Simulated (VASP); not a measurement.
# BaSn5 with r2SCAN: from relaxation to properties, part 2 of 2

Aim: relax BaSn5 with r2SCAN, compute its properties on that cell and hold them against experiment. The start is a computed cell from the Materials Project.

VASP 6.6.1, plane waves and PAW; the level of theory is named at each step.

Still holding for the runs below: The k-mesh is coarse for a metal.

So far. Step 5 (Density of states (r2SCAN)): The finer mesh and the other smearing move the Fermi level by +0.09 eV from the 6×6×4 run, one measure of the sampling error in the zero of the bands above. Of the states within 0.3 eV of the Fermi level, the largest shares in the PAW spheres are Sn p 38 % and Sn s 8 %. The rest lies in smaller channels or between the spheres. The relaxed cell has a = 5.427, c = 7.204 Å (conventional setting).

### 7. Bands along the symmetry lines (r2SCAN + SOC)

This step: r2SCAN, spin-orbit coupling; plane waves and PAW (Ba_sv, Sn_d) (VASP 6.6.1).

The mesh alone shows little of the dispersion and can miss band extrema, so KPOINTS_OPT adds a path through the symmetry points after the self-consistent cycle. Spin-orbit coupling needs spinors and the noncollinear program, where each band holds one electron.

Input file INCAR:

```
SYSTEM = BaSn5
PREC = Accurate
ENCUT = 400
EDIFF = 1E-06
NELM = 100
ISMEAR = 1
SIGMA = 0.2
LREAL = .FALSE.
ALGO = Normal
METAGGA = R2SCAN
LASPH = .TRUE.
LNONCOLLINEAR = .TRUE.
MAGMOM = 0 0 0 0 0 0 0 0 0 0 0 0 0 0 0 0 0 0
NBANDS = 98
GGA_COMPAT = .FALSE.
LSORBIT = .TRUE.
LORBIT = 11
LWAVE = .FALSE.
LCHARG = .FALSE.
KPAR = 4
```

Input file POSCAR:

```
BaSn5
1.0
    5.4266290551      0.0000000000      0.0000000000
   -2.7133145276      4.6995986187      0.0000000000
    0.0000000000      0.0000000000      7.2043089875
Ba Sn
1 5
Direct
    0.0000000000      0.0000000000      0.5000000000
    0.6666666700      0.3333333300      0.7974050852
    0.0000000000      0.0000000000      0.0000000000
    0.6666666700      0.3333333300      0.2025949148
    0.3333333300      0.6666666700      0.2025949148
    0.3333333300      0.6666666700      0.7974050852
```

Input file KPOINTS:

```
Automatic mesh
0
Gamma
5 5 3
0 0 0
```

Input file KPOINTS_OPT:

```
Line mode
16
Line-mode
Reciprocal
  0.00000000   0.00000000   0.00000000 GAMMA
  0.50000000   0.00000000   0.00000000 M

  0.50000000   0.00000000   0.00000000 M
  0.33333333   0.33333333   0.00000000 K

  0.33333333   0.33333333   0.00000000 K
  0.00000000   0.00000000   0.00000000 GAMMA

  0.00000000   0.00000000   0.00000000 GAMMA
  0.00000000   0.00000000   0.50000000 A

  0.00000000   0.00000000   0.50000000 A
  0.50000000   0.00000000   0.50000000 L

  0.50000000   0.00000000   0.50000000 L
  0.33333333   0.33333333   0.50000000 H

  0.33333333   0.33333333   0.50000000 H
  0.00000000   0.00000000   0.50000000 A

  0.50000000   0.00000000   0.50000000 L
  0.50000000   0.00000000   0.00000000 M

  0.33333333   0.33333333   0.00000000 K
  0.33333333   0.33333333   0.50000000 H
```

PAW data sets: Ba_sv and Sn_d (PBE family, release 64).

The run is started by

```console
$ mpirun -np 4 vasp_ncl
```

Run time: 23 min. Hardware: 4 MPI ranks of Intel Xeon 6975P-C (Granite Rapids), shared host; peak memory 2.9 GiB; 1.6 h of CPU time.

This step gave:

```
SCF cycles              : 14
bands                   : 98
irreducible k-points    : 10
free energy (TOTEN)     : -152.0247 eV
energy at zero smearing : -152.0252 eV
Fermi energy            : 6.638 eV
pressure                : -0.09891 GPa
```

On-site spin-orbit energy by atom:

```tsv
atom	on-site spin-orbit energy (eV)
Ba1	-0.372
Sn2	-0.110
Sn3	-0.107
Sn4	-0.110
Sn5	-0.110
Sn6	-0.110
```

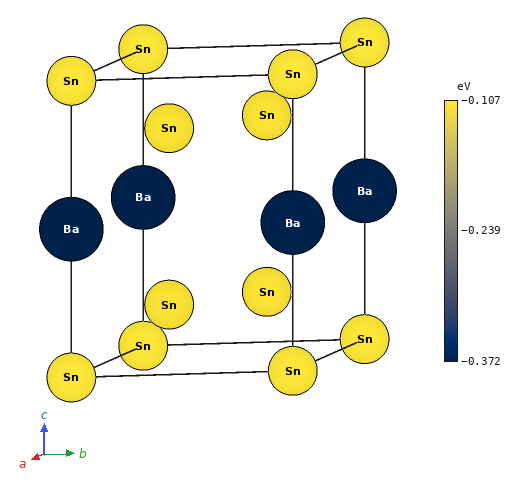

Atoms coloured by on-site spin-orbit energy. Some periodic images of atoms are drawn too.

Electronic bands along the path, in eV, zero at the Fermi level; # counts the bands kept:

```tsv
point	#19	#20	#21	#22	#23	#24	#25	#26
Γ	-1.21	-1.21	-0.81	-0.81	-0.02	-0.02	0.43	0.43
M	0.43	0.43	1.61	1.61	2.00	2.00	2.16	2.16
K	-0.68	-0.68	1.60	1.60	1.77	1.77	2.02	2.02
Γ	-1.21	-1.21	-0.81	-0.81	-0.02	-0.02	0.43	0.43
A	-1.85	-1.85	-1.63	-1.63	-1.58	-1.58	1.02	1.02
L	0.94	0.94	1.28	1.28	1.32	1.32	1.48	1.48
H	-0.81	-0.81	0.59	0.59	0.64	0.64	0.71	0.71
A	-1.85	-1.85	-1.63	-1.63	-1.58	-1.58	1.02	1.02
jump to L	0.94	0.94	1.28	1.28	1.32	1.32	1.48	1.48
M	0.43	0.43	1.61	1.61	2.00	2.00	2.16	2.16
jump to K	-0.68	-0.68	1.60	1.60	1.77	1.77	2.02	2.02
H	-0.81	-0.81	0.59	0.59	0.64	0.64	0.71	0.71
```

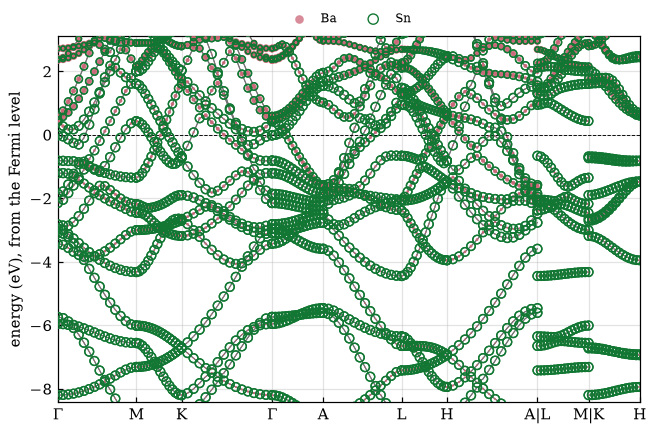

Electronic bands along the path; dots are coloured as in the legend, and their area grows with the weight.

Force by atom:

```tsv
atom	x (eV/Å)	y (eV/Å)	z (eV/Å)	size
Ba1	0.000	0.000	0.000	0.000
Sn2	0.000	0.000	-0.335	0.335
Sn3	0.000	0.000	0.000	0.000
Sn4	0.000	0.000	0.335	0.335
Sn5	0.000	0.000	0.335	0.335
Sn6	0.000	0.000	-0.335	0.335
```

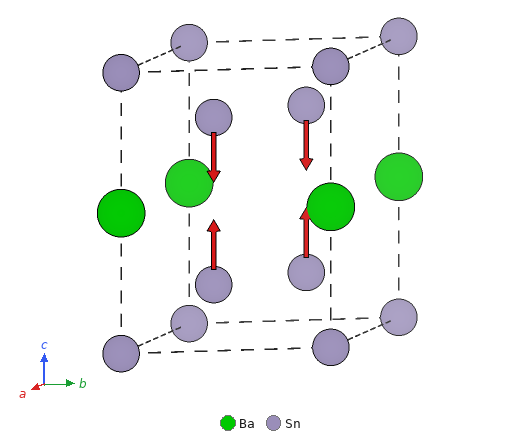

Force as arrows, the longest 0.335 eV/Å. Some periodic images of atoms are drawn too.

There is no gap at this level.

### 8. Self-consistent run (r2SCAN), changed input

This step: r2SCAN; plane waves and PAW (Ba_sv, Sn_d) (VASP 6.6.1).

A single point gives energy, forces and stress at these settings. Some settings are moved from the usual, to see what they do.

Input file INCAR:

```
SYSTEM = BaSn5
PREC = Accurate
ENCUT = 400
EDIFF = 1E-06
NELM = 100
ISMEAR = 1
SIGMA = 0.2
LREAL = .FALSE.
ALGO = Normal
METAGGA = R2SCAN
LASPH = .TRUE.
NBANDS = 49
LORBIT = 11
LWAVE = .FALSE.
LCHARG = .FALSE.
KPAR = 4
ISIF = 2
NELMDL = -8
NELECT = 79
```

POSCAR is that of step 7.

Input file KPOINTS:

```
Automatic mesh
0
Gamma
6 6 4
0 0 0
```

The run is started by

```console
$ mpirun -np 4 vasp_std
```

The job ended after 60 s (4 MPI ranks; peak memory 1.2 GiB).

The run converged; its settings lie outside those of the reference runs, so its numbers are set aside.

Settings moved from the usual: NELMDL = -8 and NELECT = 79.0.

NELECT differs from the neutral count, so the cell is charged against a uniform background: another system, not a numerical setting. NELMDL acts on the way to self-consistency or on speed; a fully converged result doesn't depend on them, though slow mixing can meet EDIFF with the stress still off.

### 9. Results

```yaml
relaxed_volume: 30.62 Å³/atom
relaxed_conventional_cell_a_b_c: 5.427, 5.427, 7.204 Å; angles 90.0, 90.0, 120.0°
space_group_after_relaxing_within_0p02_a: P6/mmm (No. 191)
band_gap: none, a metal
dos_at_the_fermi_level: 2.31 states/eV/cell
highest_zone_centre_mode: 156 cm⁻¹
band_gap_r2scan_soc: none, a metal
```

In words: With r2SCAN, BaSn5 relaxes to 30.62 Å³/atom in space group P6/mmm (held by the symmetry of the run) and comes out as a metal. Bands along the symmetry lines (r2SCAN): Of the bands kept, 3 cross the Fermi level on this path. Zone-centre phonons (r2SCAN): The highest mode in this list at Γ, 155.6 cm⁻¹, is mostly motion of Sn (100 % of the kinetic energy). Bands along the symmetry lines (r2SCAN + SOC): Of the bands kept, 6 cross the Fermi level on this path (spinor bands, one electron each). The k-sampling is coarse for a metal, so the Fermi level, pressures and the shape of the cell carry errors. Modes at Γ alone can't show that the crystal is stable at other wave vectors. No search among competing phases was made, and a listed structure need not be the one stable at ambient conditions. All values are for a static lattice at zero temperature.

Comparison with the measured values:

| quantity | measured | r2SCAN |
| --- | --- | --- |
| lattice constant a (Å) | 5.37 | 5.427 (+1.1 %) |
| lattice constant c (Å) | 7.097 | 7.204 (+1.5 %) |

Measured values from arxiv:2202.12091 (2022).

**Verdict.** The lattice constant a is off by +1.1 %: fair agreement. The lattice constant c is off by +1.5 %: fair agreement. The grades are ours: good and fair within 0.7 and 1.5 % for the lattice constant a and 0.8 and 2 % for the lattice constant c. For lattice constants the calculation has a static lattice, without zero-point motion or thermal expansion (measured at up to 300 K). As a rule both would widen the computed cell, so the excess over experiment is if anything larger than shown.

[Lines on the potential files, build, host, timing and source positions are cut from VASP's logs without a mark.]

[Logs are printed without paths, hosts, clocks, repeated set-up lines and the standing remarks that a program may print on its own settings, such as how far it seeks lower states.]

[Hosts, paths, dates, database ids (printed as entryN), source tags and the programs' standing remarks are cut or masked in the printed files.]

[A measured line is paired with the nearest computed mode of its activity, which favours agreement.]

[In band tables of VASP the shares of atoms and orbitals are scaled to a sum of 1 inside the atoms' spheres.]
